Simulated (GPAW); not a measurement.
# P K-edge XANES of SnP (I4mm), part 2 of 3

What does one-electron theory with a core hole give for the P K edge of SnP (I4mm)?

GPAW 26.7.0; X-ray absorption from dipole matrix elements to empty bands, plane-wave PAW LDA.

So far. Step 2 (The field without a hole): The mesh shows no gap, so the system is treated as a metal and the core electron is put at the Fermi level (neutral cell). Step 3 (Spectrum without a core hole, P atom 2): Main maxima below 24 eV (height): 0.8 eV (1.20), 4.6 eV (2.07) and 13.3 eV (0.82). A K edge sees empty p states on the absorber.

### Step 5. Spectrum with XCH, P atom 2

The holes are 6.8 Å apart. In GPAW the data set carries the hole's charge, so charge=0 means a charged cell and charge=-1 a neutral one. The excited electron is kept in the cell, where it fills the lowest empty states and screens the hole. After the field has converged, empty bands are computed with the density fixed and the dipole matrix elements are summed.

The input, xas.py:

```python
import numpy as np
from ase import Atoms
from ase.parallel import parprint, paropen
from gpaw import GPAW, PW, FermiDirac, Mixer, MixerDif, setup_paths
from gpaw.test import gen
setup_paths.insert(0, '.')
gen('P', name='fch1s', xcname='LDA', corehole=(1, 0, 1), write_xml=True)
from gpaw.mpi import world
world.barrier()

atoms = Atoms('Sn6P6',
    cell=[[-1.9155, -5.7465, 2.9815],
     [-1.9155, 5.7465, 2.9815],
     [-3.831, 0, -5.963]],
    scaled_positions=[[0, 0, 0],
     [0.66666667, 0.33333333, 0],
     [0.33333333, 0.66666667, 0],
     [0.5, 0.5, 0.5],
     [0.16666667, 0.83333333, 0.5],
     [0.83333333, 0.16666667, 0.5],
     [0.214, 0.214, 0.786],
     [0.88066667, 0.54733333, 0.786],
     [0.54733333, 0.88066667, 0.786],
     [0.714, 0.714, 0.286],
     [0.38066667, 0.04733333, 0.286],
     [0.04733333, 0.38066667, 0.286]],
    pbc=True)
atoms.calc = calc = GPAW(legacy_gpaw=True, mode=PW(430), xc='LDA', setups={6: 'fch1s'},
    kpts={'size': (5, 5, 4), 'gamma': True}, occupations=FermiDirac(0.1),
    charge=-1, mixer=Mixer(0.1, 5, 50), maxiter=150,
    convergence={'density': 0.0001}, txt='scf.txt')
energy = atoms.get_potential_energy() + calc.get_reference_energy()
ef = calc.get_fermi_level()
out = dict(energy=energy, fermi=ef, forces=atoms.get_forces().tolist())
parprint(f'all-electron energy {energy:.4f} eV, Fermi level {ef:.4f} eV')
ev = np.array([[calc.get_eigenvalues(k, s) for k in range(len(calc.get_ibz_k_points()))] for s in range(calc.get_number_of_spins())])
out['homo'], out['lumo'], out['counts'] = ev[ev < ef].max(), ev[ev > ef].min(), sorted(set((ev < ef).sum((0, 2)).tolist()))
out['filled'] = (ev[:, 0] < ef).sum(1).tolist()

from ase.units import Ha
from gpaw.xas import dipole_matrix_elements
nb = int(calc.get_number_of_electrons() / 2) + 159
top, nb = nb, nb + 8 + nb // 12
nscf = calc.fixed_density(kpts={'size': (6, 6, 5), 'gamma': True}, nbands=nb,
    convergence={'bands': top, 'eigenstates': 1e-5}, maxiter=60, txt='nscf.txt')
cell = atoms.cell.array
ops = [cell.T @ U.T @ np.linalg.inv(cell.T) for U in nscf.wfs.kd.symmetry.op_scc]
E = np.arange(-6, 34, 0.1)
fwhm = np.interp(E, [4, 25], [0.9, 3.5])
Y, X, zero, highest = 0, 0, 1e9, 1e9
for spin in range(nscf.get_number_of_spins()):
    wfs = nscf.wfs
    A = dipole_matrix_elements(wfs.setups[6])
    eps = np.zeros((wfs.kd.nibzkpts, nb))
    d = np.zeros((3, A.shape[1], wfs.kd.nibzkpts, nb), complex)
    for kpt in wfs.kpt_u:
        if kpt.s == spin and 6 in kpt.P_ani:
            eps[kpt.k] = kpt.eps_n * Ha
            d[:, :, kpt.k] = (kpt.weight * wfs.nspins / 2) ** 0.5 * np.inner(A, kpt.P_ani[6])
    world.sum(eps)
    world.sum(d)
    T = np.einsum('amkn,bmkn->abkn', d, d.conj()).real
    T = sum(np.einsum('ai,ijkn,bj->abkn', R, T, R) for R in ops) / len(ops)
    empty = eps > ef
    zero, highest = min(zero, eps[empty].min()), min(highest, eps[:, top - 1].min())
    lines = [(eps, T, empty)] if spin == 0 else lines + [(eps, T, empty)]
for eps, T, empty in lines:
    f = np.einsum('aakn->akn', T).reshape(3, -1)
    x = eps.ravel() - zero
    w = np.interp(x, E, fwhm) / 2.35482
    g = np.exp(-0.5 * ((E[:, None] - x) / w) ** 2) / (w * (2 * np.pi) ** 0.5)
    Y = Y + (f * empty.ravel()) @ g.T
    X = X + (f * ~empty.ravel()) @ g.T
out.update(E=E.round(2).tolist(), xas=Y.tolist(), xes=X.tolist(), zero=zero, valid=highest - zero, nk=len(eps), nb=nb)
for i in range(0, len(E), 10):
    parprint(f'{E[i]:7.2f}', *(f'{v:10.3e}' for v in Y[:, i]))
import json
with paropen('out.json', 'w') as f:
    json.dump(out, f)
```

Run with:

```
> OMP_NUM_THREADS=1 mpirun -n 4 gpaw python xas.py
```

Numbers of over 12 decimals in the logs are rounded to 6 here.

What it wrote:

```text
Input parameters:
  charge: -1
  convergence: {density: 0.0001}
  kpts: {gamma: True,
         size: (5, 5, 4)}
  maxiter: 150
  mixer: {backend: pulay,
          beta: 0.1,
          method: separate,
          nmaxold: 5,
          weight: 50}
  mode: {ecut: 430.0,
         name: pw}
  occupations: {fixmagmom: False,
                name: fermi-dirac,
                width: 0.1}
  setups: {6: fch1s}

Initialize ...

[... PAW data sets ...]

Reference energy: -1060671.594561  # eV

Spin-paired calculation

[... convergence settings ...]
Symmetries present (total): 2
  [... symmetry matrices ...]

100 k-points: 5 x 5 x 4 Monkhorst-Pack grid + [0.000000,0.000000,1/8]
33 k-points in the irreducible part of the Brillouin zone
       k-points in crystal coordinates                weights
   0:     0.00000000    0.00000000    0.00000000          1/100
   1:     0.00000000    0.00000000    0.25000000          2/100
   2:     0.00000000    0.00000000    0.50000000          1/100
   3:     0.20000000   -0.20000000    0.00000000          2/100
   4:     0.20000000   -0.20000000    0.25000000          4/100
   5:     0.20000000   -0.20000000    0.50000000          2/100
   6:     0.20000000    0.00000000   -0.25000000          4/100
   7:     0.20000000    0.00000000    0.00000000          4/100
   8:     0.20000000    0.00000000    0.25000000          4/100
   9:     0.20000000    0.00000000    0.50000000          4/100
          ...
  32:     0.40000000    0.40000000    0.50000000          2/100

Wave functions: Plane wave expansion
  Cutoff energy: 430.000 eV
  Number of coefficients (min, max): 5262, 5331
  Pulay-stress correction: 0.000000 eV/Ang^3 (de/decut=0.000000)
  Using FFTW library
  Wavefunction extrapolation:
    Improved wavefunction reuse through dual PAW basis

Occupation numbers: Fermi-Dirac:
  width: 0.1000  # eV

Eigensolver
   Davidson(niter=2)

Densities:
  Coarse grid: 35*35*35 grid
  Fine grid: 70*70*70 grid
  Total Charge: 0.000000

Density mixing:
  Method: separate
  Backend: pulay
  Linear mixing parameter: 0.1
  old densities: 5
  Width of damping distribution: 1.1
  Damping of long wavelength oscillations: 50

[... Hamiltonian set-up ...]
Number of atoms: 12
Number of atomic orbitals: 78
Number of bands in calculation: 73
Number of valence electrons: 115
Bands to converge: occupied

... initialized

Initializing position-dependent things.

Density initialized from atomic densities
Creating initial wave functions:
  73 bands from LCAO basis set

                    Sn

              P SnSn

           P        P
              Sn        Sn
        P         P
            Sn

              P

Atomic positions and initial magnetic moments

Positions:
   0 Sn     0.000000    0.000000    0.000000    ( 0.0000,  0.0000,  0.0000)
   1 Sn    -1.915500   -1.915500    2.981500    ( 0.0000,  0.0000,  0.0000)
   2 Sn    -1.915500    1.915500    2.981500    ( 0.0000,  0.0000,  0.0000)
   3 Sn    -3.831000    0.000000    0.000000    ( 0.0000,  0.0000,  0.0000)
   4 Sn    -3.831000    3.831000    0.000000    ( 0.0000,  0.0000,  0.0000)
   5 Sn    -3.831000   -3.831000    0.000000    ( 0.0000,  0.0000,  0.0000)
   6 P     -3.831000   -0.000000   -3.410836    ( 0.0000,  0.0000,  0.0000)
   7 P     -5.746500   -1.915500   -0.429336    ( 0.0000,  0.0000,  0.0000)
   8 P     -5.746500    1.915500   -0.429336    ( 0.0000,  0.0000,  0.0000)
   9 P     -3.831000    0.000000    2.552164    ( 0.0000,  0.0000,  0.0000)
  10 P     -1.915500   -1.915500   -0.429336    ( 0.0000,  0.0000,  0.0000)
  11 P     -1.915500    1.915500   -0.429336    ( 0.0000,  0.0000,  0.0000)

Unit cell:
           periodic     x           y           z      points  spacing
  1. axis:    yes   -1.915500   -5.746500    2.981500    35     0.1606
  2. axis:    yes   -1.915500    5.746500    2.981500    35     0.1606
  3. axis:    yes   -3.831000    0.000000   -5.963000    35     0.1842

  Lengths:   6.751351   6.751351   7.087590
  Angles:  102.602544 102.602544 116.676765

Effective grid spacing dv^(1/3) = 0.1830

iter:   1   -81.247385
iter:   2   -78.342960   -1.17  -1.23
iter:   3   -76.003372   -1.28  -1.30
iter:   4   -76.164471   -2.17  -1.50
iter:   5   -75.842376   -2.44  -1.59
iter:   6   -75.813681   -2.17  -1.89
iter:   7   -75.782206   -3.57  -2.29
iter:   8   -75.779745c  -4.05  -2.72
iter:   9   -75.778957c  -4.97  -3.01
iter:  10   -75.778897c  -5.95  -3.17
iter:  11   -75.778839c  -5.28  -3.23
iter:  12   -75.778819c  -6.09  -3.47
iter:  13   -75.778810c  -7.13  -3.61
iter:  14   -75.778809c  -6.92  -3.80
iter:  15   -75.778806c  -7.83c -4.20c

Converged after 15 iterations.

Dipole moment: (1.450172, 0.000000, -4.863406) |e|*Ang

Energy contributions relative to reference atoms: (reference = -1060671.594561)

Kinetic:        +91.898441
Potential:      -88.071262
External:        +0.000000
XC:             -79.504413
Entropy (-ST):   -0.119745
Local:           -0.041699
SIC:             +0.000000
--------------------------
Free energy:    -75.838678
Extrapolated:   -75.778806

Showing only first 2 kpts
 Kpt  Band  Eigenvalues  Occupancy
  0    55      6.30052    1.99977
  0    56      6.53910    1.99754
  0    57      6.84702    1.94780
  0    58      6.87400    1.93218

  1    55      6.02570    1.99999
  1    56      6.69688    1.98813
  1    57      7.69083    0.01603
[...]
Fermi level: 7.20896

No gap
No difference between direct/indirect transitions

Forces in eV/Ang:
  0 Sn   -0.06214    0.00000   -0.70564
  1 Sn   -0.35407   -0.30570   -0.38214
  2 Sn   -0.35407    0.30570   -0.38214
  3 Sn    0.05384    0.00000   -0.18000
  4 Sn    0.35642   -0.33557   -0.34661
  5 Sn    0.35642    0.33557   -0.34661
  6 P     0.00792    0.00000    0.29197
  7 P     0.07095   -0.04060    0.45296
  8 P     0.07095    0.04060    0.45296
  9 P    -0.00030    0.00000    0.36493
 10 P    -0.07154    0.04925    0.41124
 11 P    -0.07154   -0.04925    0.41124
Scalar-relativistic atomic LDA calculation for P (Phosphorus, Z=15)
Core hole in 1s state (1s occupation: 1.0)
450 radial gridpoints.
|------------------------------------------------|
|------------------------------------------------|
[... the atom generator's iteration count ...]

Energy contributions:
-------------------------
Kinetic:     +261.768075
XC:           -17.966184
Potential:   -505.274962
-------------------------
Total:       -261.473071

state      eigenvalue         ekin         rmax
-----------------------------------------------
1s^1.0 :   -82.316117   109.824186        0.067
2s^2.0 :    -7.841975    17.549438        0.402
2p^6.0 :    -6.203561    17.373857        0.327
3s^2.0 :    -0.984498     2.880452        1.418
3p^3.0 :    -0.625684     2.280322        1.541
-----------------------------------------------
(units: Bohr and Hartree)

Generating PAW setup
Kinetic energy of the core from tauc = 249.749155
Cutoffs:
rc(s)=1.800
rc(p)=1.800
rc(d)=1.800
rc(vbar)=1.620
rc(comp)=1.800
rc(nct)=1.800

Kinetic energy of the core states: 249.166204
Charge: 1.0
Core electrons: 9.0
Valence electrons: 5.0
Pseudo-core charge: 0.082129
Shape function alpha=3.086
Pseudo-electron charge 5.474914
state    eigenvalue         norm
--------------------------------
3s(2) :    -0.984498     1.193424
*s    :     0.015502
3p(3) :    -0.625684     1.001979
*p    :     0.374316
*d    :     0.000000
--------------------------------

Diagonalizing with gridspacing h=0.050

state   all-electron     PAW
-------------------------------
3s:      -0.984498    -0.984928
3p:      -0.625684    -0.626173
*d:                   -0.152187
*f:                   -0.017358
-------------------------------
all-electron energy -1060747.3734 eV, Fermi level 7.2090 eV
[...]
31.00  3.390e-06  3.389e-06  3.826e-06
  32.00  3.492e-06  3.500e-06  3.751e-06
  33.00  3.320e-06  3.327e-06  3.468e-06
```

Elapsed: 10 min, on 4 MPI ranks of Arm Neoverse V2, shared host; peak memory 0.82 GiB.

The P K spectrum, P atom 2, excited-electron core hole (neutral cell) (energy from the lowest empty level; intensity scaled to a mean of 1 over the first 20 eV; polarised curves are means over the symmetry-equivalent atoms):

```csv
E (eV),isotropic,ε ⊥ c,ε ∥ c
-2.0,0.00,0.00,0.00
-0.5,0.15,0.19,0.07
1.0,0.88,1.01,0.62
2.5,2.04,1.65,2.84
4.0,2.11,2.30,1.74
5.5,1.32,1.37,1.22
7.0,1.00,1.11,0.80
8.5,0.55,0.64,0.37
10.0,0.53,0.46,0.68
11.5,0.73,0.50,1.19
13.0,0.82,0.79,0.87
14.5,0.81,0.81,0.82
16.0,0.85,0.84,0.87
17.5,0.80,0.80,0.79
19.0,0.77,0.77,0.76
20.5,0.80,0.85,0.72
22.0,0.91,1.00,0.72
23.5,1.04,1.15,0.84
25.0,1.10,1.16,0.99
26.5,0.99,0.99,0.99
28.0,0.85,0.82,0.92
29.5,0.85,0.80,0.95
```

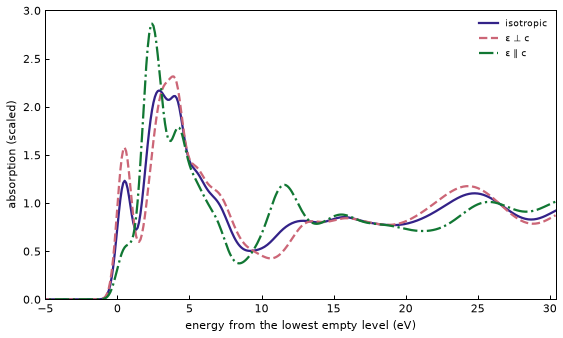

The P K edge, P atom 2, excited-electron core hole (neutral cell): main maxima at 0.5, 2.9 and 4.0 eV.

Main maxima below 24 eV (height): 0.5 eV (1.23), 2.9 eV (2.17), 4.0 eV (2.11) and 15.7 eV (0.85). 

The total-energy difference is 2146.39 eV. One term is added: -15.84 eV, since the hole is spin-paired here and a spin-polarised one costs that much less in the free atom (computed apart). The photon energy is then 2130.55 eV. The functional leaves an error in such absolute values: in the free atom LDA prices this hole 8.5 eV below PBE (computed apart), and PBE is itself good to a few eV.

### Step 6. Supercell without a hole, the energy reference

The cell and mesh change for the next run, so it gets a reference energy of its own.

The input, scf.py:

```python
import numpy as np
from ase import Atoms
from ase.parallel import parprint, paropen
from gpaw import GPAW, PW, FermiDirac, Mixer, MixerDif, setup_paths
from gpaw.test import gen
setup_paths.insert(0, '.')
gen('P', name='nch1s', xcname='LDA', corehole=(1, 0, 0), write_xml=True)
from gpaw.mpi import world
world.barrier()

atoms = Atoms('Sn2P2',
    cell=[[-1.9155, 1.9155, 2.9815],
     [1.9155, -1.9155, 2.9815],
     [3.831, 3.831, 0]],
    scaled_positions=[[0, 0, 0],
     [0.5, 0.5, 0.5],
     [0.428, 0.428, 0],
     [0.928, 0.928, 0.5]],
    pbc=True)
atoms.calc = calc = GPAW(legacy_gpaw=True, mode=PW(430), xc='LDA', setups={2: 'nch1s'},
    kpts={'size': (6, 6, 5), 'gamma': True}, occupations=FermiDirac(0.1),
    charge=0, mixer=Mixer(0.1, 5, 50), maxiter=150,
    convergence={'density': 0.0001}, txt='scf.txt')
energy = atoms.get_potential_energy() + calc.get_reference_energy()
ef = calc.get_fermi_level()
out = dict(energy=energy, fermi=ef, forces=atoms.get_forces().tolist())
parprint(f'all-electron energy {energy:.4f} eV, Fermi level {ef:.4f} eV')
ev = np.array([[calc.get_eigenvalues(k, s) for k in range(len(calc.get_ibz_k_points()))] for s in range(calc.get_number_of_spins())])
out['homo'], out['lumo'], out['counts'] = ev[ev < ef].max(), ev[ev > ef].min(), sorted(set((ev < ef).sum((0, 2)).tolist()))
out['filled'] = (ev[:, 0] < ef).sum(1).tolist()
import json
with paropen('out.json', 'w') as f:
    json.dump(out, f)
```

Run with:

```
> OMP_NUM_THREADS=1 mpirun -n 4 gpaw python scf.py
```

What it wrote:

```text
Input parameters:
  convergence: {density: 0.0001}
  kpts: {gamma: True,
         size: (6, 6, 5)}
  maxiter: 150
  mixer: {backend: pulay,
          beta: 0.1,
          method: separate,
          nmaxold: 5,
          weight: 50}
  mode: {ecut: 430.0,
         name: pw}
  occupations: {fixmagmom: False,
                name: fermi-dirac,
                width: 0.1}
  setups: {2: nch1s}

Initialize ...

[...]
3s(2) :    -0.515028     1.126397
*s    :     0.484972
3p(3) :    -0.205646     1.006802
*p    :     0.794354
*d    :     0.000000
--------------------------------

Diagonalizing with gridspacing h=0.050

state   all-electron     PAW
-------------------------------
3s:      -0.515028    -0.515337
3p:      -0.205646    -0.205904
*d:                    0.038554
*f:                    0.072541
-------------------------------
all-electron energy -354297.9003 eV, Fermi level 7.0561 eV
[key lines of the parts left out:]
Converged after 18 iterations.
Dipole moment: (-0.000000, 0.000000, 7.859242) |e|*Ang
Free energy:    -21.538593
Fermi level: 7.05615
```

Elapsed: 9.3 s, on 4 MPI ranks; peak memory 0.19 GiB; 37 s of CPU time.

### Step 7. Spectrum with XCH, P atom 2

A smaller cell brings the holes closer; here they are 4.0 Å apart.

Changed against the first core-hole run: supercell atoms from 12 to 4; the field's mesh follows (5×5×4 to 6×6×5).

xas.py, as its differences from that of step 5:

```diff
@@ -10,21 +10,13 @@
 
-atoms = Atoms('Sn6P6',
-    cell=[[-1.9155, -5.7465, 2.9815],
-     [-1.9155, 5.7465, 2.9815],
-     [-3.831, 0, -5.963]],
+atoms = Atoms('Sn2P2',
+    cell=[[-1.9155, 1.9155, 2.9815],
+     [1.9155, -1.9155, 2.9815],
+     [3.831, 3.831, 0]],
     scaled_positions=[[0, 0, 0],
-     [0.66666667, 0.33333333, 0],
-     [0.33333333, 0.66666667, 0],
      [0.5, 0.5, 0.5],
-     [0.16666667, 0.83333333, 0.5],
-     [0.83333333, 0.16666667, 0.5],
-     [0.214, 0.214, 0.786],
-     [0.88066667, 0.54733333, 0.786],
-     [0.54733333, 0.88066667, 0.786],
-     [0.714, 0.714, 0.286],
-     [0.38066667, 0.04733333, 0.286],
-     [0.04733333, 0.38066667, 0.286]],
+     [0.428, 0.428, 0],
+     [0.928, 0.928, 0.5]],
     pbc=True)
-atoms.calc = calc = GPAW(legacy_gpaw=True, mode=PW(430), xc='LDA', setups={6: 'fch1s'},
-    kpts={'size': (5, 5, 4), 'gamma': True}, occupations=FermiDirac(0.1),
+atoms.calc = calc = GPAW(legacy_gpaw=True, mode=PW(430), xc='LDA', setups={2: 'fch1s'},
+    kpts={'size': (6, 6, 5), 'gamma': True}, occupations=FermiDirac(0.1),
     charge=-1, mixer=Mixer(0.1, 5, 50), maxiter=150,
@@ -41,5 +33,5 @@
 from gpaw.xas import dipole_matrix_elements
-nb = int(calc.get_number_of_electrons() / 2) + 159
+nb = int(calc.get_number_of_electrons() / 2) + 55
 top, nb = nb, nb + 8 + nb // 12
-nscf = calc.fixed_density(kpts={'size': (6, 6, 5), 'gamma': True}, nbands=nb,
+nscf = calc.fixed_density(kpts={'size': (8, 8, 6), 'gamma': True}, nbands=nb,
     convergence={'bands': top, 'eigenstates': 1e-5}, maxiter=60, txt='nscf.txt')
@@ -52,3 +44,3 @@
     wfs = nscf.wfs
-    A = dipole_matrix_elements(wfs.setups[6])
+    A = dipole_matrix_elements(wfs.setups[2])
     eps = np.zeros((wfs.kd.nibzkpts, nb))
@@ -56,5 +48,5 @@
     for kpt in wfs.kpt_u:
-        if kpt.s == spin and 6 in kpt.P_ani:
+        if kpt.s == spin and 2 in kpt.P_ani:
             eps[kpt.k] = kpt.eps_n * Ha
-            d[:, :, kpt.k] = (kpt.weight * wfs.nspins / 2) ** 0.5 * np.inner(A, kpt.P_ani[6])
+            d[:, :, kpt.k] = (kpt.weight * wfs.nspins / 2) ** 0.5 * np.inner(A, kpt.P_ani[2])
     world.sum(eps)
```

Run with:

```
> OMP_NUM_THREADS=1 mpirun -n 4 gpaw python xas.py
```

What it wrote:

```text
Input parameters:
  charge: -1
  convergence: {density: 0.0001}
  kpts: {gamma: True,
         size: (6, 6, 5)}
  maxiter: 150
  mixer: {backend: pulay,
          beta: 0.1,
          method: separate,
          nmaxold: 5,
          weight: 50}
  mode: {ecut: 430.0,
         name: pw}
  occupations: {fixmagmom: False,
                name: fermi-dirac,
                width: 0.1}
  setups: {2: fch1s}

Initialize ...

[...]
*p    :     0.374316
*d    :     0.000000
--------------------------------

Diagonalizing with gridspacing h=0.050

state   all-electron     PAW
-------------------------------
3s:      -0.984498    -0.984928
3p:      -0.625684    -0.626173
*d:                   -0.152187
*f:                   -0.017358
-------------------------------
all-electron energy -352151.5621 eV, Fermi level 7.4221 eV
[...]
32.00  3.408e-06  3.408e-06  3.635e-06
  33.00  3.204e-06  3.204e-06  3.397e-06
[key lines of the parts left out:]
Converged after 16 iterations.
Dipole moment: (-0.000000, 0.000000, 7.885600) |e|*Ang
Free energy:    -32.765804
Fermi level: 7.42210
```

The job ended after 42 s (4 MPI ranks; peak memory 0.31 GiB).

These settings depart from the first run's and aren't meant as converged.

The scaled spectrum changes by 17 % r.m.s. The highest intensity below 16 eV goes from 2.9 eV (2.17) to 3.5 eV (2.76).

```csv
E (eV),first run,this run
-2.0,0.00,0.00
-0.5,0.15,0.12
1.0,0.88,0.61
2.5,2.04,1.92
4.0,2.11,2.47
5.5,1.32,1.29
7.0,1.00,0.74
8.5,0.55,0.47
10.0,0.53,0.53
11.5,0.73,0.77
13.0,0.82,0.87
14.5,0.81,0.89
16.0,0.85,0.84
17.5,0.80,0.76
19.0,0.77,0.79
20.5,0.80,0.83
22.0,0.91,0.92
23.5,1.04,1.06
25.0,1.10,1.09
26.5,0.99,0.97
28.0,0.85,0.86
29.5,0.85,0.88
```

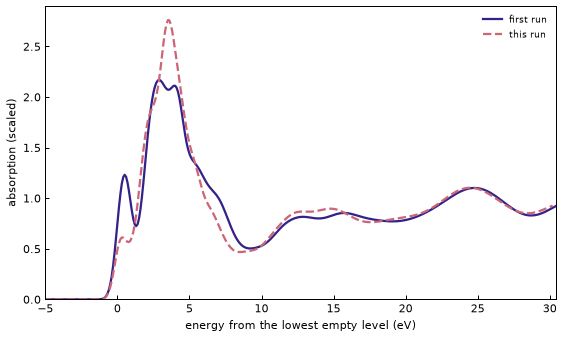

This run beside the first core-hole run.

(Part 2 of 3 ends here.)

[Banner, clock and machine lines of the logs are left out without a mark of their own.]

[Logs are printed without paths, hosts, clocks, repeated set-up lines and the standing remarks that a program may print on its own settings, such as how far it seeks lower states.]

[Hosts, paths, dates, database ids (printed as entryN), source tags and the programs' standing remarks are cut or masked in the printed files.]

[Lists of maxima count a maximum above −3 eV only where it reaches 4 % of the highest in the window and stands out from its surroundings by 2 % of it (1.5 % where it reaches 55 %); shoulders and weaker maxima are passed over, and of the rest the first, up to two pre-edge ones and the few strongest are named.]
